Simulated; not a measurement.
# H₃O (doublet): correlated methods under varied settings at distance O1–H3 along a hydrogen transfer = 0.960 Å

Aim: run H₃O (doublet) at one geometry under a spread of methods and options, and see what each costs and gives.

Computed with an electronic-structure code, Gaussian basis. Level: the settings change from run to run.

13 further runs of the same task are left out: 1 that didn't finish, 12 set aside as unsound or not needed.

## (1) What is computed

The geometry derives from fragments relaxed apart (PBE0/def2-TZVP) and kept rigid, so it is no stationary point. A hydrogen atom is moved between rigid fragments.

4 atoms, charge 0, spin multiplicity 2.

Atoms are counted from 1 here; the program's logs count them from 0.

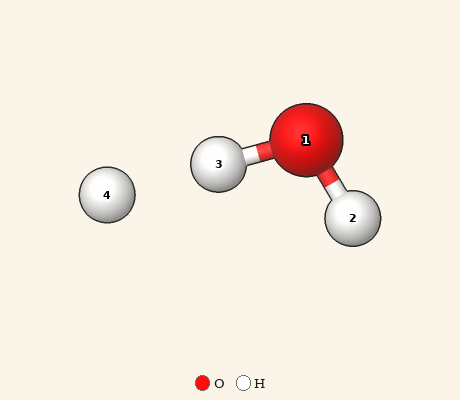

The geometry (oxygen red, hydrogen white); atoms are numbered from 1 in the order of the file.

## (2) CASCI(5,4)/6-31G*

The input, in.yaml:

```yaml
crystal:
  periodic: [false, false, false]
  atoms:
    - {symbol: O, position_ang: [-0.152979, -0.049094, 0.000000]}
    - {symbol: H, position_ang: [-0.402288, 0.877481, 0.000000]}
    - {symbol: H, position_ang: [0.806550, -0.049094, 0.000000]}
    - {symbol: H, position_ang: [2.024021, -0.049094, 0.000000]}
basis:
  gaussian: {orbitals: "6-31G*"}
magnetization: {spin_polarized: false, initial_magnetization: 1}
correlation: {active_space: {window: {electrons: 5, orbitals: 4}, fixed_orbitals: true}}
scf: {lower_state_search: off}
output: {forces: true}
```

Launch:

```bash
dft run in.yaml --threads 1 --pin off --events-out ev --progress --plain --max-ram 2393MiB
```

What it wrote:

```text
Functional definition: HF
  name "HF"
  cite "Fock, Z. Phys. 61, 126 (1930) doi:10.1007/BF01340294"
  parent pbe
  exchange = exact_x
  correlation = 0
these checks for a lower state are left out or cut short: starts, cluster_reference, orbital_swaps, neighbouring_geometries, increment
221 factors; integrals over basis functions are off by at most 6.7e-4 eV
mean field evaluation 1: about -2079.2172 eV, gradient 2.9e1 eV
mean field evaluation 2: about -2079.2189 eV, gradient 2.9e1 eV
mean field evaluation 4: about -2081.2845 eV, gradient 2.6e0 eV
mean field evaluation 8: about -2081.3280 eV, gradient 1.0e-1 eV
mean field -2081.32805148 eV, -76.4873951169 hartree, gradient 2.6e-6 eV, S^2 0.750000; 0 other end points of the search recorded, 0 dependent functions left out
reference -2081.32805148 eV, -76.4873951169 hartree; 6, 5 occupied and 15, 16 virtual orbitals, 221 factors
state -2081.34861754 eV, -76.4881509057 hartree
the calculation of the forces begins
Total energy: -2081.34861754 eV, -76.4881509057 hartree
Atom 0 at    -0.152979    -0.049094     0.000000 Å, force    -0.299446     0.473503    -0.000000 eV/Å
Atom 1 at    -0.402288     0.877481     0.000000 Å, force     0.107884    -0.471703     0.000000 eV/Å
Atom 2 at     0.806550    -0.049094     0.000000 Å, force    -1.499923     0.011269     0.000000 eV/Å
Atom 3 at     2.024021    -0.049094     0.000000 Å, force     1.691485    -0.013069    -0.000000 eV/Å
Dipole moment:     0.281283     0.361665     0.000000 e Å
Checks for a lower state left out: starts, cluster_reference, orbital_swaps, neighbouring_geometries, increment
```

It took 0.09 s on 1 thread of Arm Neoverse V1, shared host.

From the report: 12 determinants; active occupations 2.00, 2.00, 1.00, 0.00.

## (3) NEVPT2(3,4)/6-31G

in.yaml: that of step 2 with these lines changed.

```diff
@@ -8,6 +8,5 @@
 basis:
-  gaussian: {orbitals: "6-31G*"}
+  gaussian: {orbitals: 6-31G}
 magnetization: {spin_polarized: false, initial_magnetization: 1}
-correlation: {active_space: {window: {electrons: 5, orbitals: 4}, fixed_orbitals: true}}
-scf: {lower_state_search: off}
+correlation: {method: sc_nevpt2, electrons: outside_noble_gas, active_space: {window: {electrons: 3, orbitals: 4}, states: [{multiplicity: 2, weights: [1, 0.5, 1]}, {multiplicity: 4, weights: [1]}], root: 0}}
 output: {forces: true}
```

The command is unchanged.

What it wrote:

```text
Functional definition: HF
  name "HF"
  cite "Fock, Z. Phys. 61, 126 (1930) doi:10.1007/BF01340294"
  parent pbe
  exchange = exact_x
  correlation = 0
270 factors; integrals over basis functions are off by at most 2.2e-8 eV
mean field evaluation 1: about -2078.4830 eV, gradient 2.9e1 eV
mean field evaluation 2: about -2078.4838 eV, gradient 2.9e1 eV
mean field evaluation 4: about -2080.5804 eV, gradient 2.6e0 eV
mean field evaluation 8: about -2080.6265 eV, gradient 8.9e-2 eV
mean field -2080.62657469 eV, -76.4616163207 hartree, gradient 1.5e-6 eV, S^2 0.750000; 0 other end points of the search recorded, 0 dependent functions left out
reference -2080.62657469 eV, -76.4616163207 hartree; 6, 5 occupied and 9, 10 virtual orbitals, 270 factors
state -2079.85544638 eV, -76.4332778779 hartree
state -2076.86995850 eV, -76.3235632219 hartree
state -2072.15235884 eV, -76.1501946321 hartree
state -2079.85544638 eV, -76.4332778779 hartree; corrected -2084.64752532 eV, -76.6093835306 hartree
state -2076.86995850 eV, -76.3235632219 hartree; corrected -2080.02892489 eV, -76.4396530954 hartree
state -2072.15235884 eV, -76.1501946321 hartree; corrected -2075.14065239 eV, -76.2600123945 hartree
state -2072.67063473 eV, -76.1692409198 hartree
state -2072.67063473 eV, -76.1692409198 hartree; corrected -2075.68023645 eV, -76.2798417431 hartree
the calculation of the forces begins
Total energy: -2084.64752532 eV, -76.6093835306 hartree
Atom 0 at    -0.152979    -0.049094     0.000000 Å, force    -1.345878    -0.620617     0.000000 eV/Å
Atom 1 at    -0.402288     0.877481     0.000000 Å, force    -0.722618     1.044402     0.000000 eV/Å
Atom 2 at     0.806550    -0.049094     0.000000 Å, force     0.434512    -0.421694    -0.000000 eV/Å
Atom 3 at     2.024021    -0.049094     0.000000 Å, force     1.633983    -0.002091     0.000000 eV/Å
Dipole moment:     0.318069     0.407703    -0.000000 e Å
```

It took 0.27 s on 1 thread of Arm Neoverse V1, shared host.

From the report: 12 determinants; active occupations (of the averaged states) 1.29, 1.13, 0.57, 0.02.

## (4) CCSDT(Q)/B on UHF/6-31G

The input, in.yaml:

```yaml
crystal:
  periodic: [false, false, false]
  atoms:
    - {symbol: O, position_ang: [-0.152979, -0.049094, 0.000000]}
    - {symbol: H, position_ang: [-0.402288, 0.877481, 0.000000]}
    - {symbol: H, position_ang: [0.806550, -0.049094, 0.000000]}
    - {symbol: H, position_ang: [2.024021, -0.049094, 0.000000]}
basis:
  gaussian: {orbitals: 6-31G}
magnetization: {spin_polarized: true, initial_magnetization: 1}
correlation: {method: ccsdt_q_b, electrons: outside_noble_gas, diis_vectors: 4}
```

Same command.

What it wrote:

```text
Functional definition: HF
  name "HF"
  cite "Fock, Z. Phys. 61, 126 (1930) doi:10.1007/BF01340294"
  parent pbe
  exchange = exact_x
  correlation = 0
270 factors; integrals over basis functions are off by at most 2.2e-8 eV
mean field evaluation 1: about -2078.5009 eV, gradient 2.1e1 eV
mean field evaluation 2: about -2078.5025 eV, gradient 2.1e1 eV
mean field evaluation 4: about -2080.6154 eV, gradient 2.0e0 eV
mean field evaluation 8: about -2080.6685 eV, gradient 1.9e-3 eV
mean field evaluation 16: about -2080.6107 eV, gradient 2.0e0 eV
mean field evaluation 32: about -2077.0411 eV, gradient 4.0e-4 eV
mean field -2080.66850719 eV, -76.4631573113 hartree, gradient 2.1e-6 eV, S^2 0.755288; 0 other end points of the search recorded, 0 dependent functions left out
1 core orbitals not correlated: weight in the atoms' cores, before any rotation towards them, 1.000 or more for the frozen orbitals, at most 0.000 for the correlated occupied ones
reference -2080.66850719 eV, -76.4631573113 hartree; 5, 4 occupied and 9, 10 virtual orbitals, 270 factors
second order -3.51443294 eV of doubles, -0.00000000 eV of singles
cycle   1  -3.57889546 eV  change   -6.4e-2 eV  update   4.1e-2
cycle   2  -3.70329679 eV  change   -1.2e-1 eV  update   1.5e-2
cycle   3  -3.74386936 eV  change   -4.1e-2 eV  update   8.1e-3
cycle   4  -3.74412220 eV  change   -2.5e-4 eV  update   3.1e-3
cycle   5  -3.74398476 eV  change    1.4e-4 eV  update   1.9e-3
cycle   6  -3.74395168 eV  change    3.3e-5 eV  update   7.1e-4
cycle   7  -3.74419771 eV  change   -2.5e-4 eV  update   3.0e-4
cycle   8  -3.74431568 eV  change   -1.2e-4 eV  update   1.3e-4
cycle   9  -3.74439788 eV  change   -8.2e-5 eV  update   6.2e-5
cycle  10  -3.74443213 eV  change   -3.4e-5 eV  update   3.4e-5
cycle  11  -3.74443997 eV  change   -7.8e-6 eV  update   1.5e-5
cycle  12  -3.74444396 eV  change   -4.0e-6 eV  update   8.5e-6
cycle  13  -3.74444426 eV  change   -3.0e-7 eV  update   3.7e-6
cycle  14  -3.74444478 eV  change   -5.2e-7 eV  update   1.8e-6
cycle  15  -3.74444485 eV  change   -7.5e-8 eV  update   8.3e-7
perturbative correction -0.01244972 eV, -0.0004575188 hartree
Total energy: -2084.42540176 eV, -76.6012206403 hartree
```

It took 2.1 s on 1 thread of Arm Neoverse V1, shared host.

From the report: ⟨S²⟩ of the determinant 0.755 (pure doublet: 0.75); correlation -3.7569 eV; T1 0.010; largest double amplitude 0.05.

## (5) NEVPT2(1,4)/6-31G

in.yaml: that of step 4 with these lines changed.

```diff
@@ -9,3 +9,3 @@
   gaussian: {orbitals: 6-31G}
-magnetization: {spin_polarized: true, initial_magnetization: 1}
-correlation: {method: ccsdt_q_b, electrons: outside_noble_gas, diis_vectors: 4}
+magnetization: {spin_polarized: false, initial_magnetization: 1}
+correlation: {method: sc_nevpt2, electrons: outside_noble_gas, active_space: {window: {electrons: 1, orbitals: 4}, states: [{multiplicity: 2, weights: [0.5, 1, 1]}]}}
```

The command is unchanged.

What it wrote:

```text
Functional definition: HF
  name "HF"
  cite "Fock, Z. Phys. 61, 126 (1930) doi:10.1007/BF01340294"
  parent pbe
  exchange = exact_x
  correlation = 0
270 factors; integrals over basis functions are off by at most 2.2e-8 eV
mean field evaluation 1: about -2078.4830 eV, gradient 2.9e1 eV
mean field evaluation 2: about -2078.4838 eV, gradient 2.9e1 eV
mean field evaluation 4: about -2080.5804 eV, gradient 2.6e0 eV
mean field evaluation 8: about -2080.6265 eV, gradient 8.9e-2 eV
mean field -2080.62657469 eV, -76.4616163207 hartree, gradient 1.5e-6 eV, S^2 0.750000; 0 other end points of the search recorded, 0 dependent functions left out
reference -2080.62657469 eV, -76.4616163207 hartree; 6, 5 occupied and 9, 10 virtual orbitals, 270 factors
state -2079.75258887 eV, -76.4294979340 hartree
state -2068.39367367 eV, -76.0120655000 hartree
state -2064.93864030 eV, -75.8850953653 hartree
state -2079.75258887 eV, -76.4294979340 hartree; corrected -2083.83452798 eV, -76.5795064295 hartree
state -2068.39367367 eV, -76.0120655000 hartree; corrected -2072.72697565 eV, -76.1713114103 hartree
state -2064.93864030 eV, -75.8850953653 hartree; corrected -2069.83907676 eV, -76.0651830836 hartree
WARN: 1 active orbitals are nearly empty or full. The corrections depend on them more than the energy does, and are more stable in an active space without them
Total energy: -2073.79332656 eV, -76.2104990835 hartree
```

It took 0.15 s on 1 thread of Arm Neoverse V1, shared host.

From the report: 4 determinants; active occupations (of the averaged states) 0.40, 0.40, 0.20, 0.00. The report marks this result as in doubt.

## (6) CCSD on UHF/def2-TZVP

The input, in.yaml:

```yaml
crystal:
  periodic: [false, false, false]
  atoms:
    - {symbol: O, position_ang: [-0.152979, -0.049094, 0.000000]}
    - {symbol: H, position_ang: [-0.402288, 0.877481, 0.000000]}
    - {symbol: H, position_ang: [0.806550, -0.049094, 0.000000]}
    - {symbol: H, position_ang: [2.024021, -0.049094, 0.000000]}
basis:
  gaussian: {orbitals: def2-TZVP}
magnetization: {spin_polarized: true, initial_magnetization: 1}
correlation: {method: ccsd, electrons: all}
```

The command is unchanged.

What it wrote:

```text
Functional definition: HF
  name "HF"
  cite "Fock, Z. Phys. 61, 126 (1930) doi:10.1007/BF01340294"
  parent pbe
  exchange = exact_x
  correlation = 0
354 factors; integrals over basis functions are off by at most 1.6e-3 eV
mean field evaluation 1: about -2080.2167 eV, gradient 2.4e1 eV
mean field evaluation 2: about -2080.2171 eV, gradient 2.4e1 eV
mean field evaluation 4: about -2082.6815 eV, gradient 2.3e0 eV
mean field evaluation 8: about -2082.7597 eV, gradient 1.6e-1 eV
mean field evaluation 16: about -2082.7520 eV, gradient 6.4e-1 eV
mean field evaluation 32: about -2079.1717 eV, gradient 9.0e-4 eV
mean field -2082.76028158 eV, -76.5400286025 hartree, gradient 1.4e-6 eV, S^2 0.754637; 0 other end points of the search recorded, 0 dependent functions left out
reference -2082.76028158 eV, -76.5400286025 hartree; 6, 5 occupied and 43, 44 virtual orbitals, 354 factors
second order -7.53868705 eV of doubles, -0.00000000 eV of singles
cycle   1  -7.57753180 eV  change   -3.9e-2 eV  update   4.4e-2
cycle   2  -7.72306776 eV  change   -1.5e-1 eV  update   1.3e-2
cycle   3  -7.75142379 eV  change   -2.8e-2 eV  update   6.7e-3
cycle   4  -7.74919758 eV  change    2.2e-3 eV  update   2.4e-3
cycle   5  -7.74953501 eV  change   -3.4e-4 eV  update   1.5e-3
cycle   6  -7.75000775 eV  change   -4.7e-4 eV  update   4.9e-4
cycle   7  -7.74999926 eV  change    8.5e-6 eV  update   1.5e-4
cycle   8  -7.74999408 eV  change    5.2e-6 eV  update   5.2e-5
cycle   9  -7.74998682 eV  change    7.3e-6 eV  update   2.0e-5
cycle  10  -7.74998620 eV  change    6.2e-7 eV  update   7.2e-6
Total energy: -2090.51026778 eV, -76.8248353423 hartree
```

Wall time 0.81 s (1 thread of Arm Neoverse V1, shared host).

From the report: ⟨S²⟩ of the determinant 0.755 (pure doublet: 0.75); correlation -7.7500 eV; T1 0.009; largest double amplitude 0.04.

## (7) BCCD(T)/STO-3G

in.yaml: that of step 6 with these lines changed.

```diff
@@ -8,4 +8,5 @@
 basis:
-  gaussian: {orbitals: def2-TZVP}
+  gaussian: {orbitals: STO-3G}
 magnetization: {spin_polarized: true, initial_magnetization: 1}
-correlation: {method: ccsd, electrons: all}
+hamiltonian: {xc: {name: PBE0}}
+correlation: {method: bccd_t, electrons: outside_noble_gas}
```

Launched as before.

What it wrote:

```text
Functional definition: PBE0
  name "PBE0"
  cite "Adamo & Barone, J. Chem. Phys. 110, 6158 (1999) doi:10.1063/1.478522"
  cite "Perdew, Burke & Ernzerhof, Phys. Rev. Lett. 77, 3865 (1996) doi:10.1103/PhysRevLett.77.3865"
  parent pbe
  parameter a = 0.25
  parameter kappa = 0.804
  parameter beta = 0.06672455060314922
  exchange = (1 - a)*pbe_x(kappa = kappa, mu = beta*pi^2/3) + a*exact_x
  correlation = pbe_c(beta = beta)
104 factors; integrals over basis functions are off by at most 2.8e-5 eV
mean field evaluation 1: about -2059.5239 eV, gradient 1.0e1 eV
mean field evaluation 2: about -2059.5206 eV, gradient 1.0e1 eV
mean field evaluation 4: about -2060.2195 eV, gradient 9.3e-1 eV
mean field evaluation 8: about -2060.2261 eV, gradient 6.4e-3 eV
mean field -2060.22611693 eV, -75.7119133258 hartree, gradient 4.3e-6 eV, S^2 0.754500; 0 other end points of the search recorded, 0 dependent functions left out
1 core orbitals not correlated: weight in the atoms' cores, before any rotation towards them, 1.000 or more for the frozen orbitals, at most 0.000 for the correlated occupied ones
reference -2051.96130266 eV, -75.4081870033 hartree; 5, 4 occupied and 2, 3 virtual orbitals, 104 factors
second order -1.04312368 eV of doubles, -0.09520187 eV of singles
cycle   1  -1.40357295 eV  change   -2.6e-1 eV  update   3.7e-2
cycle   2  -1.52138698 eV  change   -1.2e-1 eV  update   1.5e-2
cycle   3  -1.53260477 eV  change   -1.1e-2 eV  update   3.9e-3
cycle   4  -1.53307636 eV  change   -4.7e-4 eV  update   1.3e-3
cycle   5  -1.53281721 eV  change    2.6e-4 eV  update   3.4e-4
cycle   6  -1.53284386 eV  change   -2.7e-5 eV  update   8.9e-5
cycle   7  -1.53285419 eV  change   -1.0e-5 eV  update   2.6e-5
cycle   8  -1.53285211 eV  change    2.1e-6 eV  update   8.6e-6
perturbative correction -0.00476270 eV, -0.0001750261 hartree
Total energy: -2053.49891746 eV, -75.4646933053 hartree
```

Run time: 0.33 s. Hardware: 1 thread of Arm Neoverse V1, shared host.

From the report: ⟨S²⟩ of the determinant 0.754 (pure doublet: 0.75); correlation -1.5376 eV; largest double amplitude 0.05.

## (8) CCSDT(Q)/B on UHF/6-31G

in.yaml: that of step 7 with these lines changed.

```diff
@@ -8,5 +8,6 @@
 basis:
-  gaussian: {orbitals: STO-3G}
+  gaussian: {orbitals: 6-31G, fitting: {mean_field: def2-universal-jkfit}}
 magnetization: {spin_polarized: true, initial_magnetization: 1}
-hamiltonian: {xc: {name: PBE0}}
-correlation: {method: bccd_t, electrons: outside_noble_gas}
+hamiltonian: {pseudopotentials: {relativity: none}}
+correlation: {method: ccsdt_q_b, electrons: valence}
+output: {forces: true}
```

Launched as before.

What it wrote:

```text
Functional definition: HF
  name "HF"
  cite "Fock, Z. Phys. 61, 126 (1930) doi:10.1007/BF01340294"
  parent pbe
  exchange = exact_x
  correlation = 0
131 factors; integrals over basis functions are off by at most 9.4e-2 eV
mean field evaluation 1: about -2078.5018 eV, gradient 2.1e1 eV
mean field evaluation 2: about -2080.0809 eV, gradient 1.2e1 eV
mean field evaluation 4: about -2080.6627 eV, gradient 4.8e-1 eV
mean field evaluation 8: about -2078.5020 eV, gradient 2.1e1 eV
mean field evaluation 16: about -2077.0406 eV, gradient 2.6e-1 eV
mean field -2080.66815554 eV, -76.4631443885 hartree, gradient 2.0e-6 eV, S^2 0.755290; 0 other end points of the search recorded, 0 dependent functions left out
1 core orbitals not correlated: weight in the atoms' cores, before any rotation towards them, 1.000 or more for the frozen orbitals, at most 0.000 for the correlated occupied ones
reference -2080.66815554 eV, -76.4631443885 hartree; 5, 4 occupied and 9, 10 virtual orbitals, 131 factors
second order -3.51395708 eV of doubles, -0.00000000 eV of singles
cycle   1  -3.57875070 eV  change   -6.5e-2 eV  update   4.1e-2
cycle   2  -3.70327357 eV  change   -1.2e-1 eV  update   1.5e-2
cycle   3  -3.74385314 eV  change   -4.1e-2 eV  update   8.1e-3
cycle   4  -3.74411816 eV  change   -2.7e-4 eV  update   3.2e-3
cycle   5  -3.74398208 eV  change    1.4e-4 eV  update   1.9e-3
cycle   6  -3.74431688 eV  change   -3.3e-4 eV  update   7.1e-4
cycle   7  -3.74441257 eV  change   -9.6e-5 eV  update   2.7e-4
cycle   8  -3.74445355 eV  change   -4.1e-5 eV  update   1.1e-4
cycle   9  -3.74444739 eV  change    6.2e-6 eV  update   5.2e-5
cycle  10  -3.74442893 eV  change    1.8e-5 eV  update   2.4e-5
cycle  11  -3.74443680 eV  change   -7.9e-6 eV  update   1.1e-5
cycle  12  -3.74443944 eV  change   -2.6e-6 eV  update   4.5e-6
cycle  13  -3.74444193 eV  change   -2.5e-6 eV  update   2.1e-6
cycle  14  -3.74444224 eV  change   -3.2e-7 eV  update   8.2e-7
perturbative correction -0.01244931 eV, -0.0004575036 hartree
the calculation of the forces begins
Total energy: -2084.42504709 eV, -76.6012076065 hartree
Atom 0 at    -0.152979    -0.049094     0.000000 Å, force    -1.444195    -0.496479     0.000000 eV/Å
Atom 1 at    -0.402288     0.877481     0.000000 Å, force    -0.720541     0.971028     0.000000 eV/Å
Atom 2 at     0.806550    -0.049094     0.000000 Å, force     0.856316    -0.499022    -0.000000 eV/Å
Atom 3 at     2.024021    -0.049094     0.000000 Å, force     1.308420     0.024473     0.000000 eV/Å
Dipole moment:     0.293847     0.411585     0.000000 e Å
```

Run time: 8 s. Hardware: 1 thread of Arm Neoverse V1, shared host.

From the report: ⟨S²⟩ of the determinant 0.755 (pure doublet: 0.75); correlation -3.7569 eV; T1 0.010; largest double amplitude 0.05.

## (9) The runs in one table

Where basis and cores are those of an earlier FCI/6-31G run (-2084.4250 eV), and the state is the same kind, the miss against it is given. † marks a result that the program doubts.

```
                                        level         correlated  functions  energy (eV)  from FCI (meV)    time
                            CASCI(5,4)/6-31G*                            21   -2081.3486                  0.09 s
NEVPT2(3,4)/6-31G (lowest root of an average)  outside noble gas         15   -2084.6475                  0.27 s
                      CCSDT(Q)/B on UHF/6-31G  outside noble gas         15   -2084.4254            -0.4   2.1 s
 NEVPT2(1,4)/6-31G (mean of several states) †  outside noble gas         15   -2073.7933                  0.15 s
                        CCSD on UHF/def2-TZVP                all         49   -2090.5103                  0.81 s
            BCCD(T)/STO-3G (on PBE0 orbitals)  outside noble gas          8   -2053.4989                  0.33 s
                      CCSDT(Q)/B on UHF/6-31G            valence         15   -2084.4250                     8 s
```

## (10) What came out

```
quantity                         value
    runs                             7
quickest     CASCI(5,4)/6-31G*, 0.09 s
 slowest  CCSDT(Q)/B on UHF/6-31G, 8 s
```

**Reading.** Total energies in different bases, with other cores or another treatment of relativity can't be set against each other. CCSDT(Q)/B on UHF/6-31G took 89 times as long as CASCI(5,4)/6-31G*; the jobs differ in more than the method.
